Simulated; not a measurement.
# Where the states of a Mo(100) film live

A slab of Mo (space group Im3̄m) with (100) faces, 10 atomic planes thick (a = 3.147 Å in the plane). The left map weighs each state by its share in the outer layers of one face and the vacuum above them, the right one by its share in a slice in the middle. Computed with PBEsol (a plane-wave cutoff of 420 eV and 12 × 12 × 1 k-points). Zero is the Fermi level.

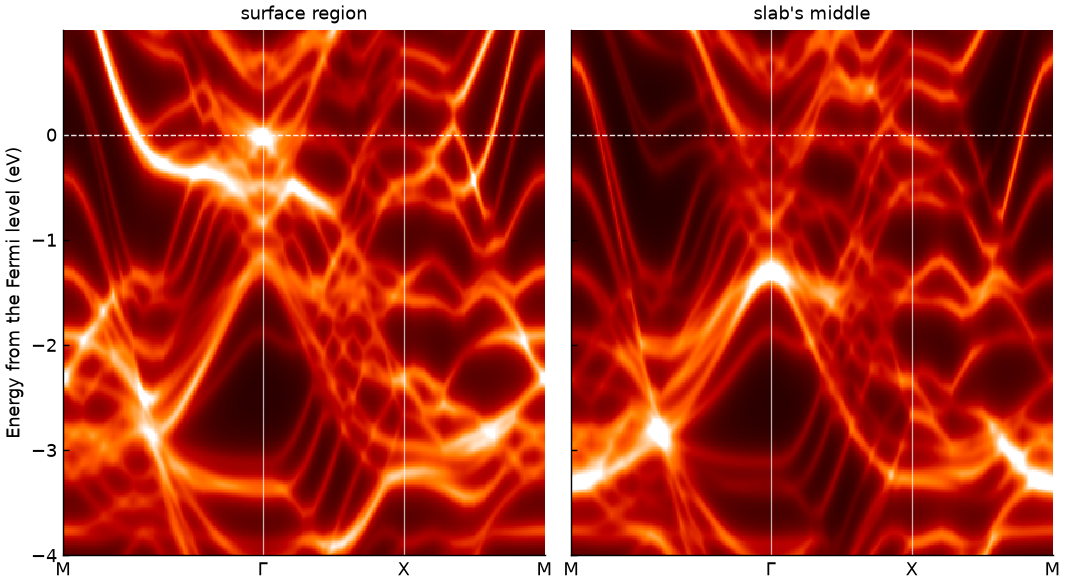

Some levels have almost nothing in the middle of the slab. At the labelled points these stand out:

| point | energy (eV) | weight in the two outer regions (%) | weight in the middle region (%) |
| --- | --- | --- | --- |
| Γ | −0.02 | 99 | 0 |
| Γ | −3.41 | 73 | 9 |

A surface state looks like this in a slab calculation. For comparison, half of all levels shown have more than 41 % of their weight in the outer regions and more than 25 % in the middle one. In a film of 10 planes other surface states can reach the middle too and so miss this list.

For this picture levels are drawn 180 meV wide (full width at half height), and joined by number between the computed points, so a crossing can look like a narrow gap; bright means much weight. Each panel has its own colour scale. Spin–orbit coupling is left out.

Cost of the run (SCF, states at listed k-points, fields at the nuclei and DOS, PBEsol, Mo, 10 atoms, k-mesh 12×12×1, cutoff 420 eV): 32 s of wall time on 4 threads of Arm Neoverse V1, shared host.
